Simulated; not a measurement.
```cif
data_structure
_symmetry_space_group_name_H-M 'P 1'
_symmetry_Int_Tables_number 1
_cell_length_a 3.4182
_cell_length_b 3.4182
_cell_length_c 9.5827
_cell_angle_alpha 90.000
_cell_angle_beta 90.000
_cell_angle_gamma 120.000
_cell_volume 96.96
loop_
_atom_site_label
_atom_site_type_symbol
_atom_site_fract_x
_atom_site_fract_y
_atom_site_fract_z
_atom_site_occupancy
Mg1 Mg 0.33333 0.66667 0.96959 1
Mg2 Mg 0.00000 0.00000 0.22094 1
Mg3 Mg 0.00000 0.00000 0.72094 1
Mg4 Mg 0.66667 0.33333 0.46959 1
O1 O 0.33333 0.66667 0.77992 1
O2 O 0.00000 0.00000 0.52954 1
O3 O 0.00000 0.00000 0.02954 1
O4 O 0.66667 0.33333 0.27992 1
```

Space group P6₃mc; a point of a scan over the structure, not its minimum; a structure from a database of computed crystals, not necessarily the ambient phase; not relaxed (largest force 1.8 eV/Å); PAW files of the earlier set (soft_1).

Level of theory: DFT PBEsol, scalar-relativistic, plane waves, PAW.

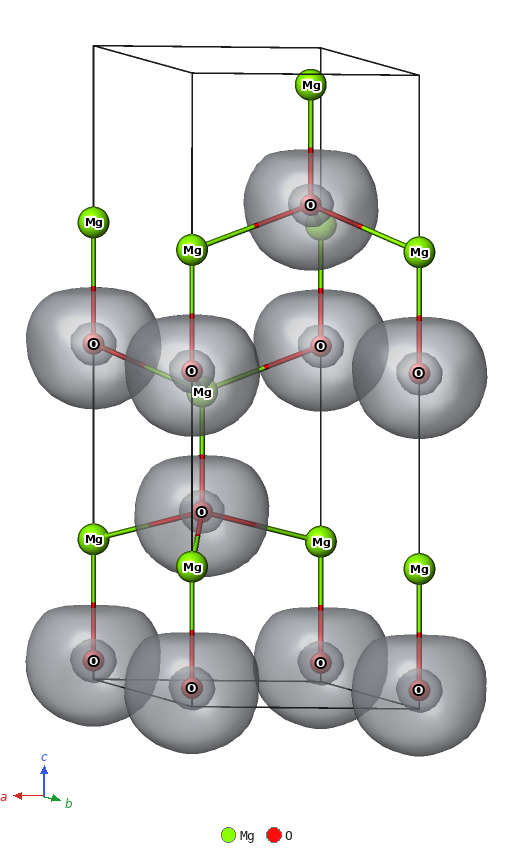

MgO. Isosurface of the electron localisation function at 0.65 (grey), seen at an oblique angle. Core shells and regions of very low density are left out. Sticks mark near contacts.

Core electrons are frozen (PAW), and the valence fields are smoothed inside the atomic spheres.

### Where are the electrons localised?

The surface consists of four regions wrapped around O (the valence shell of each), counted in one cell of 8 atoms. Regions shared between cells count once. Along the contacts the grid gives the following. Mg–O (1.82 Å): the ELF peaks at about 0.85 in the valence shell of O, 0.6 Å from its nucleus, and is about 0.40 at the midpoint (a largely ionic contact). Mg–O (2.05 Å): the ELF peaks at about 0.85 in the valence shell of O, 0.6 Å from its nucleus, and is about 0.35 at the midpoint; an ionic contact with no shared pair.

### Does the calculation give a band gap?

It is gapped, with a Kohn–Sham gap of 3.1 eV on the k-point mesh, an upper bound to the gap of this method.

Cost: the PBEsol single point behind this (8 atoms in its input) took 20 s of wall time on 2 threads of Arm Neoverse N1, with a peak memory of 0.42 GiB. Launch command: `dft run input.yaml --threads 2 --pin off --max-ram 4096MiB --backend cpu --events-out ev --progress --plain --runs-dir out`. The host was shared, so the time is rough. The program was a development build.
